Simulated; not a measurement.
# Charge state +4 of V_C-H in MgB2C2 (Pnnm)

One charge state (+4) of a complex in MgB2C2 (Pnnm), run in a cell of 80 host atoms with 1 C taken out and 1 H put in.

Main program and level: unnamed code; plane-wave PAW DFT, PBEsol; relaxation and single points of a defect supercell at fixed charge in a uniform background.

## Step 1: Starting point

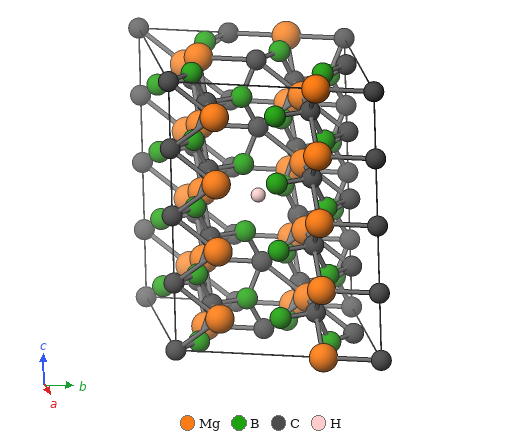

The cell as given, slightly off an axis (magnesium orange, boron green, carbon dark grey, hydrogen pink). Some periodic images of atoms are drawn too.

The cell holds 80 atoms: 16 Mg, 32 B, 31 C and 1 H. Its edges and angles: a = 8.529 Å, b = 8.529 Å, c = 11.064 Å, α = 90.0°, β = 90.0°, γ = 65.6°. It derives from MgB2C2 (space group Pnnm). Nearest the centre at fractional (0.497, 0.283, 0.625): H80 at 0.13 Å, B45 at 1.57 Å, B71 at 1.59 Å, B52 at 1.59 Å, Mg63 at 2.32 Å, Mg44 at 2.32 Å, Mg42 at 2.40 Å, C76 at 2.72 Å. The cell carries charge +4.

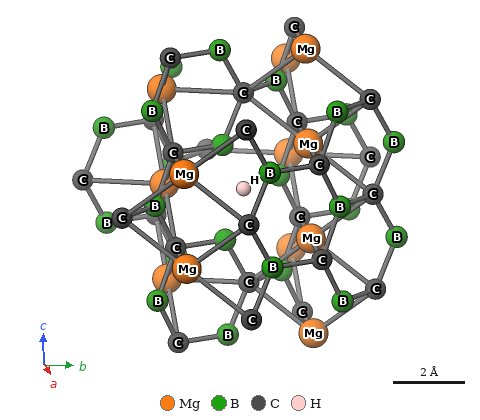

The atoms within 5 Å of the centre.

Structure file:

```xyz
80
Lattice="4.6170 7.1710 0.0000 -4.6170 7.1710 0.0000 0.0000 0.0000 11.0636" Properties=species:S:1:pos:R:3 pbc="T T T"
Mg   -2.3085    3.5855    1.3829
Mg    2.3085    3.5855    1.3829
Mg    0.0000    0.0000    0.0000
Mg    0.0000    7.1710    0.0000
B    -0.5350    5.2320    1.3829
B    -0.5350   12.4030    1.3829
B     0.5350    1.9390    1.3829
B     0.5350    9.1100    1.3829
B    -1.7735    8.8175    0.0000
B     2.8435    8.8175    0.0000
B    -2.8435    5.5245    0.0000
B     1.7735    5.5245    0.0000
C    -0.9958    1.5835    1.3829
C    -0.9958    8.7545    1.3829
C     0.9958    5.5875    1.3829
C     0.9958   12.7585    1.3829
C    -1.3128    5.1690    0.0000
C     3.3043    5.1690    0.0000
C    -3.3043    9.1730    0.0000
C     1.3128    9.1730    0.0000
Mg   -2.3085    3.5855    4.1488
Mg    2.3085    3.5855    4.1488
Mg    0.0000    0.0000    2.7659
Mg    0.0000    7.1710    2.7659
B    -0.5350    5.2320    4.1488
B    -0.5350   12.4030    4.1488
B     0.5350    1.9390    4.1488
B     0.5350    9.1100    4.1488
B    -1.7735    8.8175    2.7659
B     2.8435    8.8175    2.7659
B    -2.8435    5.5245    2.7659
B     1.7735    5.5245    2.7659
C    -0.9958    1.5835    4.1488
C    -0.9958    8.7545    4.1488
C     0.9958    5.5875    4.1488
C     0.9958   12.7585    4.1488
C    -1.3128    5.1690    2.7659
C     3.3043    5.1690    2.7659
C    -3.3043    9.1730    2.7659
C     1.3128    9.1730    2.7659
Mg   -2.3085    3.5855    6.9147
Mg    2.3085    3.5855    6.9147
Mg    0.0000    0.0000    5.5318
Mg    0.0000    7.1710    5.5318
B    -0.5350    5.2320    6.9147
B    -0.5350   12.4030    6.9147
B     0.5350    1.9390    6.9147
B     0.5350    9.1100    6.9147
B    -1.7735    8.8175    5.5318
B     2.8435    8.8175    5.5318
B    -2.8435    5.5245    5.5318
B     1.7735    5.5245    5.5318
C    -0.9958    1.5835    6.9147
C    -0.9958    8.7545    6.9147
C     0.9958   12.7585    6.9147
C    -1.3128    5.1690    5.5318
C     3.3043    5.1690    5.5318
C    -3.3043    9.1730    5.5318
C     1.3128    9.1730    5.5318
Mg   -2.3085    3.5855    9.6806
Mg    2.3085    3.5855    9.6806
Mg    0.0000    0.0000    8.2977
Mg    0.0000    7.1710    8.2977
B    -0.5350    5.2320    9.6806
B    -0.5350   12.4030    9.6806
B     0.5350    1.9390    9.6806
B     0.5350    9.1100    9.6806
B    -1.7735    8.8175    8.2977
B     2.8435    8.8175    8.2977
B    -2.8435    5.5245    8.2977
B     1.7735    5.5245    8.2977
C    -0.9958    1.5835    9.6806
C    -0.9958    8.7545    9.6806
C     0.9958    5.5875    9.6806
C     0.9958   12.7585    9.6806
C    -1.3128    5.1690    8.2977
C     3.3043    5.1690    8.2977
C    -3.3043    9.1730    8.2977
C     1.3128    9.1730    8.2977
H     1.1176    5.6208    6.9147
```

The host's dielectric constants go in as inputs: (10.49, 6.47, 9.37) for the electrons alone, (15.98, 10.31, 13.23) with the ions, computed on the host (DFPT, PBEsol).

The cell's shortest repeat is 8.5 Å.

Spin is on, and the cell's moment is fixed at 1 μB.

## Step 2: Relaxation, PBEsol

The atoms start from small random displacements, which break the site symmetry. Forces are taken at the zone centre alone. The cell holds 4 electrons fewer than the neutral one, with a uniform background that keeps it neutral on the whole. The electron count is odd, so at least one spin is unpaired; this run locks the moment at 1 μB.

Input file qp4_M1.relax/input.yaml:

```yaml
crystal:
  lattice:
    - [4.61704896, 7.1710112, 0.0]
    - [-4.61704896, 7.1710112, 0.0]
    - [0.0, 0.0, 2.76589616]
  atoms:
    - { symbol: Mg, position: [0.0, 0.5, 0.5] }
    - { symbol: Mg, position: [0.5, 0.0, 0.5] }
    - { symbol: Mg, position: [0.0, 0.0, 0.0] }
    - { symbol: Mg, position: [0.5, 0.5, 0.0] }
    - { symbol: B, position: [0.30686491, 0.42274145, 0.5] }
    - { symbol: B, position: [0.80686491, 0.92274145, 0.5] }
    - { symbol: B, position: [0.19313509, 0.07725855, 0.5] }
    - { symbol: B, position: [0.69313509, 0.57725855, 0.5] }
    - { symbol: B, position: [0.42274145, 0.80686491, 0.0] }
    - { symbol: B, position: [0.92274145, 0.30686491, 0.0] }
    - { symbol: B, position: [0.07725855, 0.69313509, 0.0] }
    - { symbol: B, position: [0.57725855, 0.19313509, 0.0] }
    - { symbol: C, position: [0.00257364, 0.21824658, 0.5] }
    - { symbol: C, position: [0.50257364, 0.71824658, 0.5] }
    - { symbol: C, position: [0.49742636, 0.28175342, 0.5] }
    - { symbol: C, position: [0.99742636, 0.78175342, 0.5] }
    - { symbol: C, position: [0.21824658, 0.50257364, 0.0] }
    - { symbol: C, position: [0.71824658, 0.00257364, 0.0] }
    - { symbol: C, position: [0.28175342, 0.99742636, 0.0] }
    - { symbol: C, position: [0.78175342, 0.49742636, 0.0] }
  supercell: [1, 1, 4]
  defects:
    - { vacancy: 54 }
    - { interstitial: { symbol: H, position: [0.512938, 0.270882, 0.625] } }
total_charge: 4
basis:
  ecutwfc: 420
  xc_grid: 2
hamiltonian:
  xc: pbesol
kpoints:
  mp_grid: { grid: [1, 1, 1] }
magnetization:
  spin_polarized: true
  initial_magnetization: 1
  spin_locking: { lock_magnetization: hard }
scf:
  occupations: { method: fixed }
  max_iter: 80
output:
  forces: true
  charged_corrections:
    epsilon: [10.49, 6.47, 9.37]
    static_epsilon: [15.98, 10.31, 13.23]
    defect_position: [0.497092, 0.282568, 0.625]
relax:
  f_tol: 0.02
  max_steps: 80
  random_displacement: { seed: 5007 }
checkpoint:
  write: "../qp4_M1.relax.run"
  compress: false
  write_wavefunctions: true
  write_every: 100000
```

Command:

```console
$ dft run input.yaml --threads 4 --pin off --max-ram 6594MiB --backend cpu --events-out ev --progress --plain --runs-dir out
```

Numbers of over 12 decimals in the logs are rounded to 6 here.

Log:

```text
[... repeated set-up lines and file paths are left out, and long positions are rounded to six places ...]
Engine: dft, x86_64-unknown-linux-gnu
Pseudopotentials: kind: paw
Pseudopotential: Mg, paw, valence charge 10, recommended cutoff 420 eV (normal), Mg.paw
Pseudopotential: B, paw, valence charge 3, recommended cutoff 420 eV (normal), B.paw
Pseudopotential: C, paw, valence charge 4, recommended cutoff 420 eV (normal), C.paw
Pseudopotential: H, paw, valence charge 1, recommended cutoff 420 eV (normal), H.paw
Functional definition: PBEsol
  exchange = pbesol_x
  correlation = pbesol_c
Crystal: 80 atoms, lattice volume = 732.606 Å³
Basis set: ecut = 420 eV, 14317 PW (Γ), exchange–correlation on 120×120×150 points (8 copies of the dense FFT grid, shifted against one another)
Bands: 269, of which v1, the nominal top of the filled ones, is band 189 counted from 1 (188 counted from 0)
Symmetry: 1 space group operations
k-points: 1
Non-local potential: Mg, projectors of the file, l = 0: 3, l = 1: 2, l = 2: 1
Non-local potential: B, projectors of the file, l = 0: 2, l = 1: 2, l = 2: 1
Non-local potential: C, projectors of the file, l = 0: 2, l = 1: 2, l = 2: 1
Non-local potential: H, projectors of the file, l = 0: 2, l = 1: 1
PAW form: soft (Blöchl's): semilocal exchange-correlation on the pseudo side does not see the compensation charge
PAW frozen core: Mg, regenerated for the run's functional, and the local potential with it (the file was generated under x = pbe(κ = 0.804, μ = 0.219515), c = pbe(β = 0.066725))
PAW frozen core: B, regenerated for the run's functional, and the local potential with it (the file was generated under x = pbe(κ = 0.804, μ = 0.219515), c = pbe(β = 0.066725))
PAW frozen core: C, regenerated for the run's functional, and the local potential with it (the file was generated under x = pbe(κ = 0.804, μ = 0.219515), c = pbe(β = 0.066725))
PAW one-centre angular grid: Mg, 110 points (default); XC on 64 Gauss nodes
PAW one-centre angular grid: B, 110 points (default); XC on 64 Gauss nodes
PAW one-centre angular grid: C, 110 points (default); XC on 64 Gauss nodes
PAW one-centre angular grid: H, 110 points (default); XC on 64 Gauss nodes
Initial density: superposition of atomic densities (chi_scale 0.1, normalization cell, long waves kept (reshape's long-wave potential 0.16 eV rms))
Starting moments: Σ|m| = 1 μB on 80 of 80 sites
Initial wavefunctions: pseudopotential atomic-orbital guess
Functional: x = pbesol(κ = 0.804, μ = 0.123457), c = pbesol(β = 0.046)
SCF iter   1: F=—  HF=-43215.028593 eV  |F-HF|=—  |Δ(HF+E_count)|=         —  Δρ=5.82e-2 (↑5.79e-2 ↓5.82e-2)  dr2=1.20e2  dr2_m=5.09e-2  M=1.000 μB ∫|m|=1.007 μB  β_m=0.30  ethr=3.10e-3  ⟨swp⟩=5.0  Hψ=1712  notcnv=0  defer=154
preconditioner: auto → Resta (q_TF=auto, 2.442 Å⁻¹)  ε∞=3.8  [insulator: Δε(μ)=0.193 eV  Ē_g=12.996 eV  n_scr=190 (ndim 8)  ℏωp=21.6 eV  f_vac=0.000  ε∞_Penn≈3.8]
spin=Collinear: Resta preconditioning applied to the charge; magnetization (m = ρ↑ − ρ↓) channel mixes plain (no charge-response kernel on spin).
SCF iter   2: F=—  HF=-43192.042759 eV  |F-HF|=—  |Δ(HF+E_count)|=    2.30e1  Δρ=3.69e-2 (↑3.67e-2 ↓3.69e-2)  dr2=4.56e1  dr2_m=1.75e-2  M=1.000 μB ∫|m|=1.022 μB  β_m=0.53  ethr=3.10e-3  ⟨swp⟩=2.0  Hψ=807  notcnv=0  defer=152
SCF iter   3: F=—  HF=-43177.316187 eV  |F-HF|=—  |Δ(HF+E_count)|=    1.47e1  Δρ=8.57e-3 (↑8.16e-3 ↓8.57e-3)  dr2=3.13e0  dr2_m=3.63e-2  M=1.000 μB ∫|m|=1.130 μB  β_m=0.64  ethr=3.10e-3  ⟨swp⟩=3.0  Hψ=744  notcnv=0  defer=155
SCF iter   4: F=—  HF=-43176.689580 eV  |F-HF|=—  |Δ(HF+E_count)|=   6.27e-1  Δρ=4.78e-3 (↑3.51e-3 ↓4.78e-3)  dr2=1.52e0  dr2_m=1.01e-2  M=1.000 μB ∫|m|=1.084 μB  β_m=0.59  ethr=8.30e-4  ⟨swp⟩=2.0  Hψ=748  notcnv=0  defer=157
SCF iter   5: F=—  HF=-43176.499355 eV  |F-HF|=—  |Δ(HF+E_count)|=   1.90e-1  Δρ=1.98e-3 (↑1.44e-3 ↓1.98e-3)  dr2=1.45e-1  dr2_m=3.78e-3  M=1.000 μB ∫|m|=1.117 μB  β_m=0.69  ethr=4.03e-4  ⟨swp⟩=2.0  Hψ=481  notcnv=0  defer=157
SCF iter   6: F=—  HF=-43176.496674 eV  |F-HF|=—  |Δ(HF+E_count)|=   2.68e-3  Δρ=7.73e-4 (↑6.28e-4 ↓7.73e-4)  dr2=3.72e-2  dr2_m=2.05e-4  M=1.000 μB ∫|m|=1.108 μB  β_m=0.69  ethr=3.83e-5  ⟨swp⟩=2.0  Hψ=561  notcnv=0  defer=157
SCF iter   7: F=—  HF=-43176.496702 eV  |F-HF|=—  |Δ(HF+E_count)|=   2.73e-5  Δρ=2.93e-4 (↑2.93e-4 ↓2.77e-4)  dr2=4.82e-3  dr2_m=1.67e-5  M=1.000 μB ∫|m|=1.109 μB  β_m=0.72  ethr=9.87e-6  ⟨swp⟩=2.0  Hψ=563  notcnv=0  defer=157
SCF iter   8: F=—  HF=-43176.497648 eV  |F-HF|=—  |Δ(HF+E_count)|=   9.47e-4  Δρ=1.18e-4 (↑1.14e-4 ↓1.18e-4)  dr2=7.28e-4  dr2_m=2.42e-6  M=1.000 μB ∫|m|=1.108 μB  β_m=0.72  ethr=1.28e-6  ⟨swp⟩=2.0  Hψ=691  notcnv=0  defer=157
SCF iter   9: F=—  HF=-43176.497804 eV  |F-HF|=—  |Δ(HF+E_count)|=   1.56e-4  Δρ=5.70e-5 (↑3.70e-5 ↓5.70e-5)  dr2=8.85e-5  dr2_m=3.19e-6  M=1.000 μB ∫|m|=1.107 μB  β_m=0.75  ethr=1.93e-7  ⟨swp⟩=2.0  Hψ=595  notcnv=0  defer=157
SCF iter  10: F=—  HF=-43176.497841 eV  |F-HF|=—  |Δ(HF+E_count)|=   3.71e-5  Δρ=1.49e-5 (↑1.21e-5 ↓1.49e-5)  dr2=7.34e-6  dr2_m=1.76e-7  M=1.000 μB ∫|m|=1.107 μB  β_m=0.72  ethr=2.65e-9  ⟨swp⟩=2.0  Hψ=1540  notcnv=0
SCF iter  11: F=—  HF=-43176.497844 eV  |F-HF|=—  |Δ(HF+E_count)|=   2.61e-6  Δρ=5.17e-6 (↑5.06e-6 ↓5.17e-6)  dr2=7.24e-7  dr2_m=4.48e-8  M=1.000 μB ∫|m|=1.107 μB  β_m=0.78  ethr=1.95e-9  ⟨swp⟩=3.0  Hψ=1110  notcnv=0
SCF iter  12: F=-43176.497844 eV  HF=-43176.497844 eV  |F-HF|=4.50e-8  |Δ(HF+E_count)|=   5.63e-7  Δρ=2.36e-6 (↑1.59e-6 ↓2.36e-6)  dr2=1.53e-7  dr2_m=8.25e-9  M=1.000 μB ∫|m|=1.107 μB  ethr=1.92e-10  ⟨swp⟩=2.0  Hψ=923  notcnv=0
SCF 1 converged in 12 iterations: F = -43176.497844 eV  dr2 = 1.53e-7
  greatest PAW one-centre occupation: 1.000 electrons in one spin orbital (limit 2), on the Mg atom at site 43 (counted from 0), in its partial waves of l = 0
relax step   1: F+E_penalty+E_count = -43176.49784430 eV  Δ(F+E_penalty+E_count) = +0.000e0 eV  max|allowed force component| = 4.625e0 eV/Å  Δτ_max = 0.0000 Å  (12 SCF iters, dr2 threshold 1.00e-5 eV, accepted)
[... the SCF cycles and remarks between the steps are left out from here to the last step ...]
relax step   2: F+E_penalty+E_count = -43181.84932006 eV  Δ(F+E_penalty+E_count) = -5.351e0 eV  max|allowed force component| = 2.039e0 eV/Å  Δτ_max = 0.1495 Å  (7 SCF iters, dr2 threshold 1.00e-4 eV, accepted)
relax step   3: F+E_penalty+E_count = -43183.44641809 eV  Δ(F+E_penalty+E_count) = -1.597e0 eV  max|allowed force component| = 6.434e-1 eV/Å  Δτ_max = 0.1520 Å  (6 SCF iters, dr2 threshold 1.00e-4 eV, accepted)
relax step   4: F+E_penalty+E_count = -43183.63093963 eV  Δ(F+E_penalty+E_count) = -1.845e-1 eV  max|allowed force component| = 4.234e-1 eV/Å  Δτ_max = 0.2000 Å  (6 SCF iters, dr2 threshold 4.12e-5 eV, accepted)
relax step   5: F+E_penalty+E_count = -43183.68817398 eV  Δ(F+E_penalty+E_count) = -5.723e-2 eV  max|allowed force component| = 3.063e-1 eV/Å  Δτ_max = 0.1020 Å  (5 SCF iters, dr2 threshold 1.79e-5 eV, accepted)
relax step   6: F+E_penalty+E_count = -43183.71162968 eV  Δ(F+E_penalty+E_count) = -2.346e-2 eV  max|allowed force component| = 1.925e-1 eV/Å  Δτ_max = 0.0275 Å  (4 SCF iters, dr2 threshold 4.06e-5 eV, accepted)
relax step   7: F+E_penalty+E_count = -43183.70012186 eV  Δ(F+E_penalty+E_count) = +1.151e-2 eV  max|allowed force component| = 2.652e-1 eV/Å  Δτ_max = 0.0507 Å  (5 SCF iters, dr2 threshold 1.46e-5 eV, rejected (line search))
relax step   8: F+E_penalty+E_count = -43183.71841765 eV  Δ(F+E_penalty+E_count) = -6.788e-3 eV  max|allowed force component| = 4.235e-2 eV/Å  Δτ_max = 0.0248 Å  (7 SCF iters, accepted)
relax step   9: F+E_penalty+E_count = -43183.71899114 eV  Δ(F+E_penalty+E_count) = -5.735e-4 eV  max|allowed force component| = 2.137e-2 eV/Å  Δτ_max = 0.0102 Å  (6 SCF iters, accepted)
SCF iter   1: F=—  HF=-43183.719052 eV  |F-HF|=—  |Δ(HF+E_count)|=         —  Δρ=1.08e-4 (↑1.03e-4 ↓1.08e-4)  dr2=2.87e-4  dr2_m=5.33e-7  M=1.000 μB ∫|m|=1.133 μB  β_m=0.30  ethr=7.94e-7  ⟨swp⟩=4.0  Hψ=923  notcnv=0  defer=157
SCF iter   2: F=—  HF=-43183.718997 eV  |F-HF|=—  |Δ(HF+E_count)|=   5.55e-5  Δρ=7.55e-5 (↑7.16e-5 ↓7.55e-5)  dr2=1.25e-4  dr2_m=2.67e-7  M=1.000 μB ∫|m|=1.133 μB  β_m=0.60  ethr=7.61e-8  ⟨swp⟩=1.0  Hψ=554  notcnv=0  defer=146
SCF iter   3: F=—  HF=-43183.718966 eV  |F-HF|=—  |Δ(HF+E_count)|=   3.03e-5  Δρ=9.89e-6 (↑9.52e-6 ↓9.89e-6)  dr2=2.27e-6  dr2_m=5.58e-9  M=1.000 μB ∫|m|=1.133 μB  β_m=0.66  ethr=3.30e-8  ⟨swp⟩=2.0  Hψ=736  notcnv=0  defer=146
SCF iter   4: F=—  HF=-43183.719168 eV  |F-HF|=—  |Δ(HF+E_count)|=   2.02e-4  Δρ=2.51e-6 (↑2.45e-6 ↓2.51e-6)  dr2=1.80e-7  dr2_m=3.45e-10  M=1.000 μB ∫|m|=1.133 μB  β_m=0.74  ethr=6.03e-10  ⟨swp⟩=2.0  Hψ=737  notcnv=0  defer=146
SCF iter   5: F=-43183.719168 eV  HF=-43183.719168 eV  |F-HF|=1.20e-8  |Δ(HF+E_count)|=   1.90e-8  Δρ=8.30e-7 (↑7.98e-7 ↓8.30e-7)  dr2=2.71e-8  dr2_m=3.95e-11  M=1.000 μB ∫|m|=1.133 μB  ethr=2.65e-11  ⟨swp⟩=3.0  Hψ=1300  notcnv=0
SCF 10 converged in 5 iterations: F = -43183.719168 eV  dr2 = 2.71e-8
relax step  10: F+E_penalty+E_count = -43183.71916835 eV  Δ(F+E_penalty+E_count) = -1.772e-4 eV  max|allowed force component| = 7.820e-3 eV/Å  Δτ_max = 0.0043 Å  (5 SCF iters, accepted)
NSCF: frozen V_eff on 1 k-points
the band table was solved once a step of the walk had ended and its energy, with any forces and stress, was formed, with the checks that follow a solve (2563 applications of the Hamiltonian). They found nothing against the state; [...]
SCF converged after 5 iterations
Magnetization: 1.0000 μB (189.0000 up, 188.0000 down)
Absolute magnetization: 1.1362 μB (∫|ρ↑−ρ↓|, with the PAW one-centre terms)
Spin contamination: 0.0006 ħ² per cell (⟨S²⟩ above its minimum at these occupations)
Per-site moments (μB) at R_I (Å): [(-0.000393042, 0.949190), (-0.00043062, 0.950545), (-0.000428695, 0.950669), [... 77 left out ...]
Free energy (F): -43183.719168 eV
Harris-Foulkes:  -43183.719168 eV  (|F-HF|=1.20e-8)
Internal energy: -43183.719168 eV  (E = F + TS)
E sigma→0 (E₀):  -43183.719168 eV
Fermi energy:    7.725476 (↑ 7.725476, ↓ 7.577958) eV
--- Per-component energies (eV) ---
  E_band       = -4921.572165
  E_kinetic    = 5543.076500
  E_local      = -30311.374469  (includes V_loc(G=0)·N_el)
  E_nonlocal   = 2742.738215
  E_hartree    = 10725.283776
  E_xc         = -2953.685456
  E_vxc        = -3644.241981  (∫ρ·V_xc dr)
  E_paw        = -9857.760020  (= ΣΔE_a)
  E_vpaw       = -702.336018  (= ΣTr[D̂ρ^β])
  E_aug_tail   = -0.001014  (compensation charges beyond the density's cutoff)
  E_ewald      = -19074.063363
  E_core_change = 2.066662  (= ΣΔE_core)
  E_smearing   = -0.000000  (= −TS)
  E_closure    = 0.000000  (closes the sum)
  E_deformation_potential = 65.906682  (in the stress; not in F)
  Σ components = -43183.719168   (vs F -43183.719168, Δ=0.00e0)
--- Forces (eV/Å), atoms counted from 1 ---
  atom   1  Mg    -0.00161644     0.00041560     0.00022861
  atom   2  Mg    -0.00147228    -0.00018754    -0.00055303
  [... 39 atoms left out ...]
  atom  42  Mg     0.00127582    -0.00198579     0.00083214
  [... 1 atom left out ...]
  atom  44  Mg     0.00360297    -0.00120677     0.00241533
  atom  45  B      0.00111046     0.00214423     0.00343250
  [... 6 atoms left out ...]
  atom  52  B     -0.00781917     0.00060003     0.00410298
  [... 3 atoms left out ...]
  atom  56  C     -0.00114429    -0.00107522     0.00571326
  [... 6 atoms left out ...]
  atom  63  Mg     0.00266573    -0.00071498    -0.00244946
  [... 7 atoms left out ...]
  atom  71  B     -0.00209861     0.00113224    -0.00149443
  [... 4 atoms left out ...]
  atom  76  C      0.00116649    -0.00039619    -0.00606587
  atom  77  C      0.00037207     0.00108617    -0.00108538
  [... 2 atoms left out ...]
  atom  80  H     -0.00073233     0.00120706     0.00248164
  max |Σ_I F_I| component: 4.39e-5 eV/Å
--- Charged-cell corrections in eV (Makov–Payne, q = +4.000 e, ε = [15.980, 10.310, 13.230]) ---
  F (periodic)     = -43183.719168  (uncorrected; the corrections below are reported, never added to it)
  E_corr1          = +2.730849  (monopole, q²α_M/2ε̄L, of the cell on which ε is isotropic)
  F Makov-Payne    = -43180.988319  (F + E_corr1; no measured alignment; for a localised charge, not one spread in a band: unchecked)
  no potential alignment in this run, which stands beside a crystal: run the host's input off dft write-host-input, and read the two finished runs by dft place-levels (neither reads a slab, a wire or a sheet, whose cell leaves a vacuum)
--- Band table (eV) ---
  k-point 0 ↑: bands = ["-67.0682", "-66.9857", "-66.9045", "-66.8733", [... 261 left out ...] "17.1132", "17.1305", "17.2306", "17.2550"]
  k-point 0 ↓: bands = ["-67.0685", "-66.9860", "-66.9048", "-66.8737", [... 261 left out ...] "17.1241", "17.1428", "17.2421", "17.2644"]
--- Relaxed structure (10 steps of the walk, 9 accepted, 0 SCFs on fresh bases) ---
  F+E_penalty+E_count = -43183.71916835 eV   max|allowed force component| = 7.820e-3 eV/Å
  atoms:
    - { symbol: Mg, position: [-0.001664, 0.500208, 0.123601] }
    - { symbol: Mg, position: [0.501228, -0.001359, 0.123179] }
    [... 39 atoms left out ...]
    - { symbol: Mg, position: [0.506371, -0.010920, 0.623686] }
    [... 1 atom left out ...]
    - { symbol: Mg, position: [0.495832, 0.504763, 0.495305] }
    - { symbol: B, position: [0.274718, 0.455610, 0.624732] }
    [... 6 atoms left out ...]
    - { symbol: B, position: [0.606347, 0.174878, 0.467331] }
    [... 3 atoms left out ...]
    - { symbol: C, position: [0.222680, 0.499819, 0.497362] }
    [... 6 atoms left out ...]
    - { symbol: Mg, position: [0.495947, 0.503558, 0.753240] }
    [... 7 atoms left out ...]
    - { symbol: B, position: [0.589266, 0.186349, 0.761644] }
    [... 4 atoms left out ...]
    - { symbol: C, position: [0.221276, 0.500742, 0.750727] }
    - { symbol: C, position: [0.721119, 0.002212, 0.748688] }
    [... 2 atoms left out ...]
    - { symbol: H, position: [0.524407, 0.265437, 0.655385] }
```

Wall time 49 s (4 threads of Intel Xeon Platinum 8375C at 2.90GHz (Ice Lake), shared host); peak memory 1.5 GiB; 3 min of CPU time.

(Continued in part 2 of 2.)

[Logs are printed without paths, hosts, clocks, repeated set-up lines and the standing remarks that a program may print on its own settings, such as how far it seeks lower states.]

[Hosts, paths, dates, database ids (printed as entryN), source tags and the programs' standing remarks are cut or masked in the printed files.]

[A defect's name tells the site on which it was built; relaxed atoms can leave that site.]

[For some hosts the program warned that the k-mesh of the response run may be too coarse for force constants and the static dielectric constant; such warnings are not shown here.]
